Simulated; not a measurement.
Geometry relaxation of C₃H₃CuO (part 1 of 2)

The run: geometry relaxation of C₃H₃CuO (Cu(CO)(vinyl)), multiplicity 3. Method and program: UKS r2SCAN-D4/def2-SVP.

The geometry: r2SCAN-D4/def2-SVP start. Figures and captions count atoms from 1; the log counts them from 0 in places.

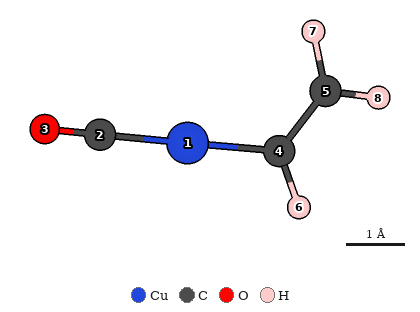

The structure as given in the input (ball-and-stick view, seen at a tilt; atoms are numbered from 1 in the order of the input). Sticks mark near contacts.

**Summary**

```json
{"quantity": "outcome", "value": "converged"}
{"quantity": "total energy", "value": "−49831.4824 eV"}
{"quantity": "mean-field energy", "value": "−49831.4461 eV"}
{"quantity": "dispersion energy", "value": "−0.0363 eV"}
{"quantity": "⟨S²⟩", "value": "2.012"}
{"quantity": "SCF solution under orbital rotations", "value": "stable"}
{"quantity": "HOMO (either spin)", "value": "−3.97 eV"}
{"quantity": "LUMO (either spin)", "value": "−2.79 eV"}
{"quantity": "largest force (length of the vector) at the end", "value": "0.013 eV/Å"}
{"quantity": "dipole moment", "value": "0.65 D"}
{"quantity": "hardware", "value": "4 threads of Arm Neoverse V2, 23 GiB of memory available, shared host"}
{"quantity": "wall time", "value": "98 s (CPU time 6.3 min)"}
{"quantity": "peak memory", "value": "0.31 GiB"}
```

**Input**
```yaml
crystal:
  periodic: [false, false, false]
  atoms:
    - {symbol: Cu, position_ang: [-0.092154, -0.406020, 1.036749]}
    - {symbol: C, position_ang: [-0.097086, -0.377294, 2.842245]}
    - {symbol: O, position_ang: [-0.103601, -0.353435, 3.981567]}
    - {symbol: C, position_ang: [-0.092086, -0.422278, -0.857359]}
    - {symbol: C, position_ang: [0.156809, 0.653344, -1.633187]}
    - {symbol: H, position_ang: [-0.304857, -1.348849, -1.419628]}
    - {symbol: H, position_ang: [0.384379, 1.644481, -1.216603]}
    - {symbol: H, position_ang: [0.148597, 0.610052, -2.733784]}
basis:
  gaussian: {orbitals: def2-SVP}
magnetization: {spin_polarized: true, initial_magnetization: 2}
hamiltonian: {xc: r2scan, dispersion: d4}
scf: {omitted_lower_state_checks: [starts]}
output: {orbitals: {seedname: orbitals}}
relax: {f_tol: 0.02, max_steps: 100}
```

Command:
```bash
dft run in.yaml --threads 4 --pin off --events-out ev --progress --plain --max-ram 3916MiB
```

**The program's output**
```
Functional definition: r2SCAN
  name "r2SCAN"
  cite "Furness, Kaplan, Ning, Perdew & Sun, J. Phys. Chem. Lett. 11, 8208 (2020) doi:10.1021/acs.jpclett.0c02405"
  cite "Furness, Kaplan, Ning, Perdew & Sun, J. Phys. Chem. Lett. 11, 9248 (2020) doi:10.1021/acs.jpclett.0c03077"
  parent r2scan
  parameter k0 = 0.174
  parameter k1 = 0.065
  parameter a1 = 4.9479
  exchange = r2scan_x(k0 = k0, k1 = k1, a1 = a1)
  correlation = r2scan_c
these checks for a lower state are left out or cut short: starts
1175 factors; their error is unknown
mean field evaluation 1: about -49814.0232 eV, gradient 5.2e1 eV
mean field evaluation 2: about -49602.0946 eV, gradient 1.6e2 eV
mean field evaluation 4: about -49815.4853 eV, gradient 5.7e1 eV
mean field evaluation 8: about -49830.1064 eV, gradient 4.3e0 eV
mean field evaluation 16: about -49830.1662 eV, gradient 4.0e-2 eV
mean field evaluation 32: about -49830.1663 eV, gradient 1.2e-4 eV
mean field -49830.16628972 eV, -1831.2248350474 hartree, gradient 1.3e-6 eV, S^2 2.005765; 0 other end points of the search recorded, 0 dependent functions left out
the calculation of the forces begins
reference -49830.16630998 eV, -1831.2248357918 hartree; 30, 28 occupied and 72, 74 virtual orbitals, 1175 factors
relax step   1: F+E_penalty+E_count = -49830.20189252 eV  Δ(F+E_penalty+E_count) = +0.000e0 eV  max|allowed force component| = 3.397e0 eV/Å  Δτ_max = 0.0000 Å  (131 SCF iters, accepted)
these checks for a lower state are left out or cut short: starts, cluster_reference, orbital_swaps, neighbouring_geometries, increment
1175 factors; their error is unknown
mean field -49830.31619774 eV, -1831.2303440654 hartree, gradient 1.8e-6 eV, S^2 2.005890; 0 other end points of the search recorded, 0 dependent functions left out
[... from here on the field's lines of each further geometry are left out, up to the last ...]
relax step   2: F+E_penalty+E_count = -49830.35184180 eV  Δ(F+E_penalty+E_count) = -1.499e-1 eV  max|allowed force component| = 8.125e-1 eV/Å  Δτ_max = 0.0708 Å  (77 SCF iters, accepted)
relax step   3: F+E_penalty+E_count = -49830.39838344 eV  Δ(F+E_penalty+E_count) = -4.654e-2 eV  max|allowed force component| = 2.249e-1 eV/Å  Δτ_max = 0.0887 Å  (75 SCF iters, accepted)
relax step   4: F+E_penalty+E_count = -49830.40287352 eV  Δ(F+E_penalty+E_count) = -4.490e-3 eV  max|allowed force component| = 1.132e-1 eV/Å  Δτ_max = 0.0392 Å  (78 SCF iters, accepted)
relax step   5: F+E_penalty+E_count = -49830.41074276 eV  Δ(F+E_penalty+E_count) = -7.869e-3 eV  max|allowed force component| = 1.444e-1 eV/Å  Δτ_max = 0.0609 Å  (63 SCF iters, accepted)
relax step   6: F+E_penalty+E_count = -49830.48341109 eV  Δ(F+E_penalty+E_count) = -7.267e-2 eV  max|allowed force component| = 1.009e0 eV/Å  Δτ_max = 0.1712 Å  (59 SCF iters, accepted)
relax step   7: F+E_penalty+E_count = -49830.69967341 eV  Δ(F+E_penalty+E_count) = -2.163e-1 eV  max|allowed force component| = 1.713e0 eV/Å  Δτ_max = 0.1975 Å  (53 SCF iters, accepted)
relax step   8: F+E_penalty+E_count = -49830.96036997 eV  Δ(F+E_penalty+E_count) = -2.607e-1 eV  max|allowed force component| = 1.068e0 eV/Å  Δτ_max = 0.1988 Å  (50 SCF iters, accepted)
relax step   9: F+E_penalty+E_count = -49831.10553008 eV  Δ(F+E_penalty+E_count) = -1.452e-1 eV  max|allowed force component| = 7.098e-1 eV/Å  Δτ_max = 0.1974 Å  (47 SCF iters, accepted)
relax step  10: F+E_penalty+E_count = -49831.17135970 eV  Δ(F+E_penalty+E_count) = -6.583e-2 eV  max|allowed force component| = 4.582e-1 eV/Å  Δτ_max = 0.1930 Å  (45 SCF iters, accepted)
relax step  11: F+E_penalty+E_count = -49831.22248209 eV  Δ(F+E_penalty+E_count) = -5.112e-2 eV  max|allowed force component| = 5.064e-1 eV/Å  Δτ_max = 0.2000 Å  (46 SCF iters, accepted)
relax step  12: F+E_penalty+E_count = -49831.25120166 eV  Δ(F+E_penalty+E_count) = -2.872e-2 eV  max|allowed force component| = 4.978e-1 eV/Å  Δτ_max = 0.2000 Å  (47 SCF iters, accepted)
relax step  13: F+E_penalty+E_count = -49831.26618781 eV  Δ(F+E_penalty+E_count) = -1.499e-2 eV  max|allowed force component| = 5.541e-1 eV/Å  Δτ_max = 0.1986 Å  (41 SCF iters, accepted)
relax step  14: F+E_penalty+E_count = -49831.28822135 eV  Δ(F+E_penalty+E_count) = -2.203e-2 eV  max|allowed force component| = 4.983e-1 eV/Å  Δτ_max = 0.1245 Å  (41 SCF iters, accepted)
relax step  15: F+E_penalty+E_count = -49831.34998674 eV  Δ(F+E_penalty+E_count) = -6.177e-2 eV  max|allowed force component| = 6.456e-1 eV/Å  Δτ_max = 0.1952 Å  (46 SCF iters, accepted)
relax step  16: F+E_penalty+E_count = -49831.43263422 eV  Δ(F+E_penalty+E_count) = -8.265e-2 eV  max|allowed force component| = 8.888e-1 eV/Å  Δτ_max = 0.1950 Å  (46 SCF iters, accepted)
relax step  17: F+E_penalty+E_count = -49831.46994015 eV  Δ(F+E_penalty+E_count) = -3.731e-2 eV  max|allowed force component| = 3.956e-1 eV/Å  Δτ_max = 0.0638 Å  (41 SCF iters, accepted)
relax step  18: F+E_penalty+E_count = -49831.47671038 eV  Δ(F+E_penalty+E_count) = -6.770e-3 eV  max|allowed force component| = 3.206e-1 eV/Å  Δτ_max = 0.0343 Å  (41 SCF iters, accepted)
relax step  19: F+E_penalty+E_count = -49831.46787987 eV  Δ(F+E_penalty+E_count) = +8.831e-3 eV  max|allowed force component| = 2.375e-1 eV/Å  Δτ_max = 0.0785 Å  (43 SCF iters, rejected (line search))
relax step  20: F+E_penalty+E_count = -49831.47594669 eV  Δ(F+E_penalty+E_count) = +7.637e-4 eV  max|allowed force component| = 2.241e-1 eV/Å  Δτ_max = 0.0392 Å  (42 SCF iters, rejected (line search))
relax step  21: F+E_penalty+E_count = -49831.48199490 eV  Δ(F+E_penalty+E_count) = -5.285e-3 eV  max|allowed force component| = 3.240e-2 eV/Å  Δτ_max = 0.0191 Å  (42 SCF iters, accepted)
the calculation of the forces begins
reference -49831.44609626 eV, -1831.2718670703 hartree; 30, 28 occupied and 72, 74 virtual orbitals, 1175 factors
relax step  22: F+E_penalty+E_count = -49831.48237152 eV  Δ(F+E_penalty+E_count) = -3.766e-4 eV  max|allowed force component| = 1.294e-2 eV/Å  Δτ_max = 0.0143 Å  (41 SCF iters, accepted)
```

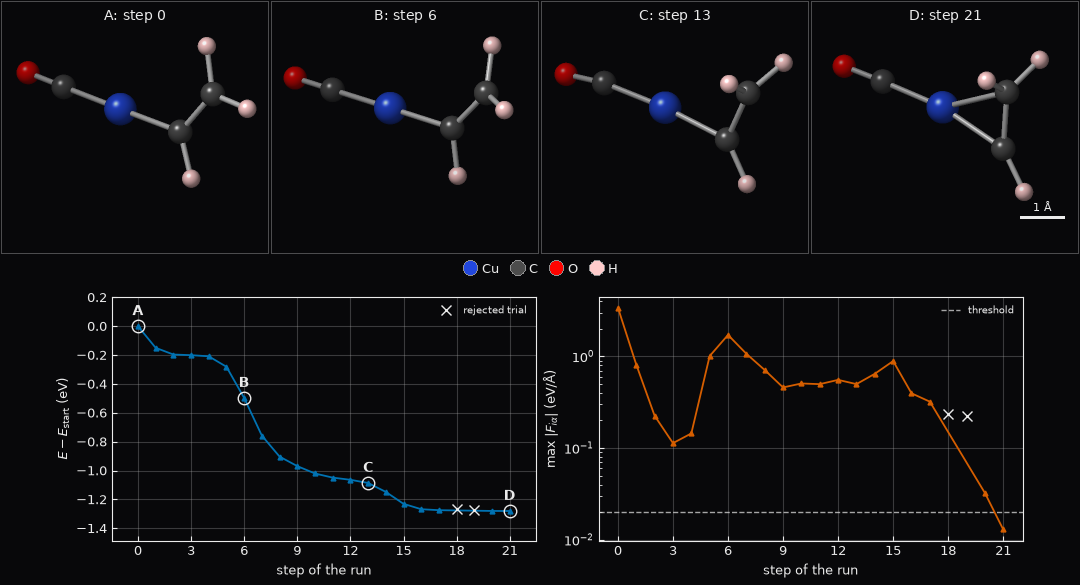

Frames of the relaxation (ball-and-stick view, seen at a tilt) above the curves, on which the letters mark them (the first geometry is step 0 here and step 1 in the log).

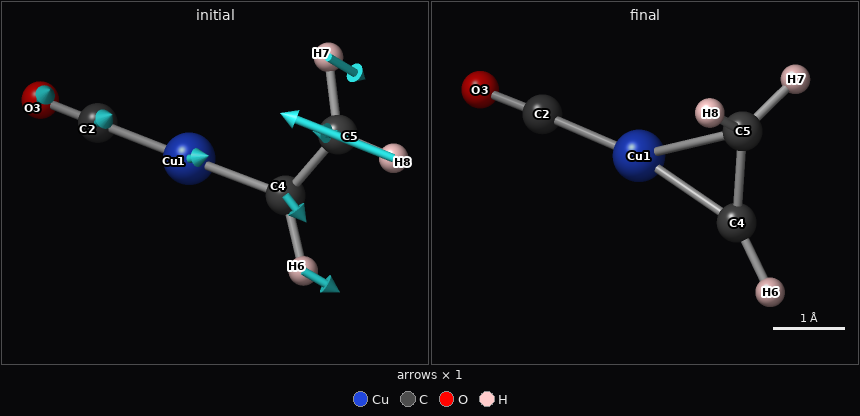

Before (left) and after (right) the relaxation, at one scale (ball-and-stick view, seen at a tilt). The teal arrows give the displacements, at true length. The largest move after the best rigid fit is that of H8, 1.73 Å. Largest moves by element: H 1.73 Å, C 0.49 Å, O 0.49 Å, Cu 0.36 Å. Among the contacts that change: Cu1–C5 2.883 → 2.090 Å, C4–C5 1.349 → 1.400 Å, C2–O3 1.140 → 1.152 Å, C4–H6 1.105 → 1.094 Å. New bonds form: Cu1–C5 (2.88 → 2.09 Å). Among the angles that change: Cu1–C4–C5 124.6° → 76.9°, C5–C4–H6 114.3° → 140.2°, Cu1–C4–H6 121.1° → 142.9°. After 21 geometry steps the energy has fallen by 1.280 eV. Largest force component: 3.4 eV/Å at the start, 0.013 eV/Å at the end. The line search rejected the trial steps at points 18, 19 (counted from 0) and went back. (Atoms are counted from 1 in the order of the input.)

```
these checks for a lower state are left out or cut short: starts
1175 factors; their error is unknown
mean field -49831.44607774 eV, -1831.2718663895 hartree, gradient 2.9e-5 eV, S^2 2.011569; 0 other end points of the search recorded, 0 dependent functions left out
the calculation of the forces begins
reference -49831.44609626 eV, -1831.2718670703 hartree; 30, 28 occupied and 72, 74 virtual orbitals, 1175 factors
Total energy: -49831.48239005 eV, -1831.2732008424 hartree
Atom 0 at    -0.085040    -0.263854     0.702362 Å, force     0.002198    -0.002156     0.005737 eV/Å
Atom 1 at     0.164323    -0.208842     2.482688 Å, force     0.000262    -0.003006     0.006831 eV/Å
Atom 2 at     0.311328    -0.200899     3.625070 Å, force    -0.001869     0.003173    -0.012938 eV/Å
Atom 3 at    -0.525208    -0.635986    -1.110408 Å, force     0.000431     0.001015    -0.000718 eV/Å
Atom 4 at     0.198655     0.558699    -1.197904 Å, force     0.000823    -0.000830     0.004959 eV/Å
Atom 5 at    -1.031824    -1.360535    -1.754628 Å, force    -0.002339    -0.001818    -0.000774 eV/Å
Atom 6 at    -0.302454     1.538849    -1.283135 Å, force     0.000157     0.001852    -0.001609 eV/Å
Atom 7 at     1.270222     0.572569    -1.464045 Å, force     0.000338     0.001771    -0.001488 eV/Å
Dipole moment:     0.029258     0.068389    -0.112791 e Å
Checks for a lower state left out: starts
```

**Trajectory as extended XYZ (Å, eV, eV/Å), 22 frames, from step=1 to step=22**
```
8
Properties=species:S:1:pos:R:3:forces:R:3 step=1 energy=-49830.20189
Cu   -0.0922   -0.4060    1.0367   -0.0284  -0.1321  -1.4858
C    -0.0971   -0.3773    2.8422    0.0154  -0.0442  -2.5573
O    -0.1036   -0.3534    3.9816   -0.0153   0.0658   3.3972
C    -0.0921   -0.4223   -0.8574    0.1262   0.5204  -0.8985
C     0.1568    0.6533   -1.6332    0.0376   0.1710   0.8963
H    -0.3049   -1.3488   -1.4196   -0.1240  -0.5306   0.6879
H     0.3844    1.6445   -1.2166    0.0225   0.0981  -0.0647
H     0.1486    0.6101   -2.7338   -0.0341  -0.1483   0.0250
8
Properties=species:S:1:pos:R:3:forces:R:3 step=2 energy=-49830.35184
Cu   -0.0938   -0.4065    0.9979   -0.0170  -0.0781  -0.8125
C    -0.0978   -0.3798    2.8229   -0.0030  -0.0031   0.2159
O    -0.1035   -0.3575    3.9906    0.0017   0.0058   0.2629
C    -0.0903   -0.4156   -0.8757    0.0411   0.1702  -0.5946
C     0.1603    0.6680   -1.6298    0.0255   0.1132   0.4933
H    -0.3141   -1.3884   -1.3617   -0.0255  -0.1071   0.4848
H     0.3878    1.6611   -1.2142   -0.0055  -0.0223  -0.0348
H     0.1514    0.6188   -2.7299   -0.0173  -0.0787  -0.0149
8
Properties=species:S:1:pos:R:3:forces:R:3 step=3 energy=-49830.39838
Cu   -0.0957   -0.4006    0.9585   -0.0077  -0.0356   0.0002
C    -0.0995   -0.3868    2.8117   -0.0073  -0.0145   0.2249
O    -0.1040   -0.3729    3.9837    0.0040   0.0022  -0.2125
C    -0.0893   -0.4018   -0.8921   -0.0321  -0.1708  -0.1515
C     0.1637    0.6830   -1.6317    0.0199   0.0920  -0.0305
H    -0.3210   -1.4188   -1.2787    0.0316   0.1625   0.1813
H     0.3893    1.6763   -1.2192   -0.0118  -0.0374   0.0019
H     0.1565    0.6216   -2.7322    0.0034   0.0016  -0.0138
8
Properties=species:S:1:pos:R:3:forces:R:3 step=4 energy=-49830.40287
Cu   -0.0944   -0.3961    0.9578    0.0093  -0.0217   0.0650
C    -0.1013   -0.3958    2.8132   -0.0078  -0.0180   0.0761
O    -0.1067   -0.3888    3.9839    0.0030   0.0040  -0.1132
C    -0.0852   -0.3915   -0.8923    0.0041   0.0365  -0.0393
C     0.1653    0.6877   -1.6428   -0.0128  -0.0280  -0.0480
H    -0.3243   -1.4153   -1.2397   -0.0009   0.0398   0.0448
H     0.3864    1.6835   -1.2369   -0.0131  -0.0112   0.0098
H     0.1602    0.6163   -2.7431    0.0182  -0.0015   0.0049
8
Properties=species:S:1:pos:R:3:forces:R:3 step=5 energy=-49830.41074
Cu   -0.0926   -0.3826    0.9648    0.0850  -0.0282   0.0707
C    -0.0994   -0.4146    2.8189   -0.0453  -0.0008  -0.0767
O    -0.1026   -0.4241    3.9878    0.0214  -0.0039   0.0182
C    -0.0948   -0.3641   -0.8865    0.0662   0.0821   0.1227
C     0.1611    0.6952   -1.6641   -0.0215  -0.0492  -0.1444
H    -0.3392   -1.4001   -1.1827   -0.1104  -0.0087  -0.0643
H     0.3579    1.7027   -1.2761   -0.0904   0.0160  -0.0100
H     0.2095    0.5876   -2.7623    0.0951  -0.0073   0.0838
```
